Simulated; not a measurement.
# Relaxation around Mg on the Ge site in Ge₃N₄

Mg on the Ge site in Ge₃N₄, a crystal with space group P6₃/m: charge state −1, in a supercell of 56 atoms whose total spin moment was set to 1 μB. The atoms were relaxed with PBEsol.

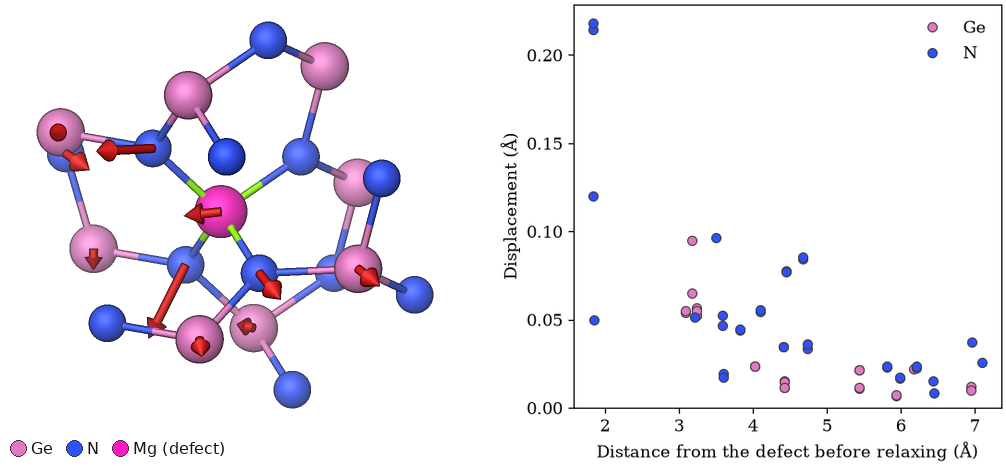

Left: the surroundings of the defect before relaxing, with arrows 7 times as long as the displacements. Right: how far each other atom moves.

The nearest neighbours of the Mg atom are four N. Their distance from it grows from 1.84 to 1.96 Å on average. Mg itself leaves the site's centre by 0.10 Å. The largest displacement of another atom is 0.22 Å; beyond 4.0 Å, half the shortest distance between a defect and its periodic image, no atom moves by more than 0.09 Å.

Run time: 4.4 min on 4 threads of Arm Neoverse V2, shared host (relaxation of atoms, PBEsol, spin-polarised, MgGe23N32, 56 atoms, charge -1, k-mesh 1×1×1, cutoff 420 eV).
